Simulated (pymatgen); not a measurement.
# X-ray and neutron powder patterns of BPO₄

BPO₄, tetragonal, space group I4̄ (No. 82), with a = 4.332 Å and c = 6.640 Å. Both patterns were computed from this one structure by kinematic theory, for Cu Kα₁ radiation (1.5406 Å) and neutrons of 1 Å (nuclear scattering alone). The axis Q = 4π sin θ/λ doesn’t depend on the wavelength, so lines of the same planes stand at the same place.

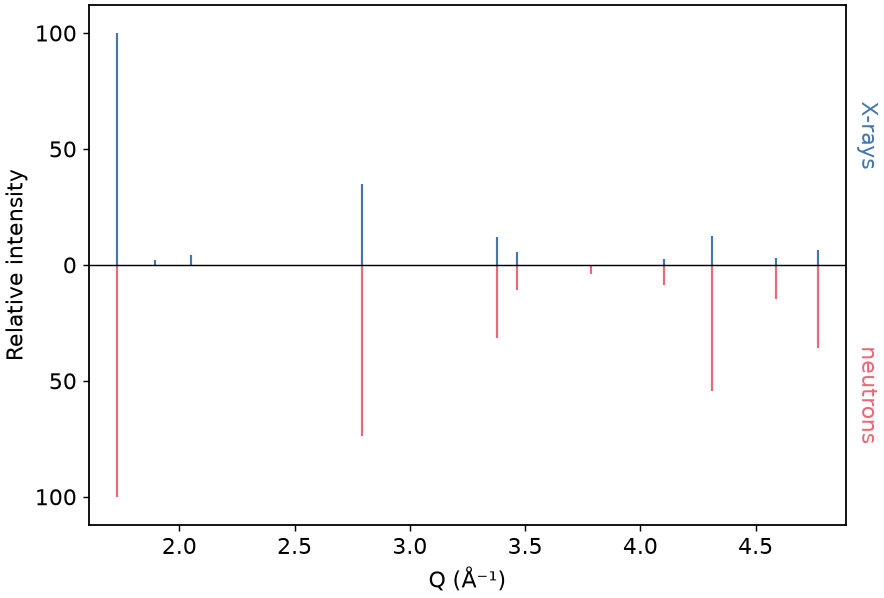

(101), at d = 3.628 Å, is the strongest line with both in the range shown. (213) goes from 12 % with X-rays to 54 % with neutrons. X-rays scatter from electrons, so P with 15 of them outweighs B with 5, and the atoms' scattering falls off towards high Q. Neutrons scatter from nuclei, without such a fall-off, and with scattering lengths that have nothing to do with the number of electrons: 5.1 fm for P, 5.8 fm for O and 5.3 fm for B. Both patterns are scaled to their strongest line in the range shown; lines under about 2 % are missing.

Measured cost of the runs behind these results (pymatgen, BPO4), all on 1 thread of Arm Neoverse V1, shared host:

| run | wall time |
| --- | --- |
| X-ray powder pattern | 1.5 s |
| neutron powder pattern | 1.4 s |
